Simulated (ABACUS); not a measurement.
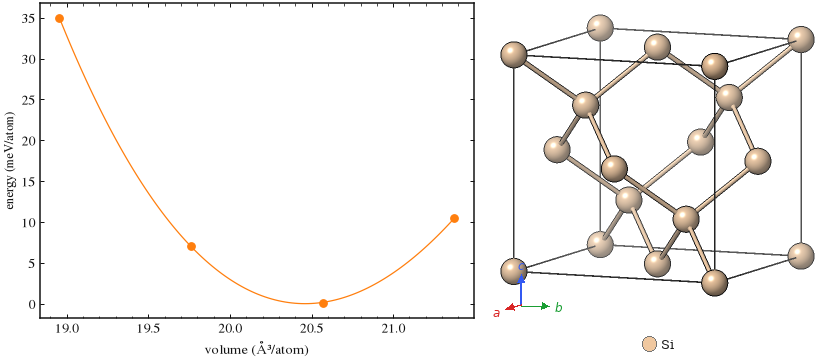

The figure shows the energy against volume for Si, space group Fd-3m (No. 227). The conventional cell is drawn beside the plot.

Structure:
```xyz
2
Lattice="0.0000 2.7219 2.7219 2.7219 0.0000 2.7219 2.7219 2.7219 0.0000" Properties=species:S:1:pos:R:3 pbc="T T T"
Si    2.7219    2.7219    2.7219
Si    4.0828    4.0828    4.0828
```

Computed with ABACUS 3.10.1: DFT in plane waves or numerical atomic orbitals with pseudopotentials, no spin polarisation; energies at scaled volumes of the given cell, shape and fractions fixed, counted from the fit's minimum, third-order Birch-Murnaghan fit. Level: PBE.

- k mesh: 6×6×6
- occupations: Fermi–Dirac
- smearing width: 0.05 eV
- potentials: PseudoDojo NC SR 0.5 PBE stringent
- wave cutoff: 489.8 eV
- density cutoff: 1959 eV
- program settings: basis pw

From this curve and the settings, what does the calculation give for the pressure at the same points?

The pressure falls from 7.94 GPa at volume 18.95 Å³/atom to −3.55 GPa at 21.37 Å³/atom, and changes sign near 20.47 Å³/atom.

```
volume (Å³/atom)  pressure (GPa)
           18.95            7.94
           19.76            3.30
           20.57           -0.48
           21.37           -3.55
```

Timing: 4 of the runs behind this (PBE equation of state; inputs of 2 atoms) took 1.8 to 2.4 s of wall time each, on 4 MPI ranks of Intel Xeon Platinum 8259CL (Skylake/Cascade Lake). The hosts were shared with other jobs.
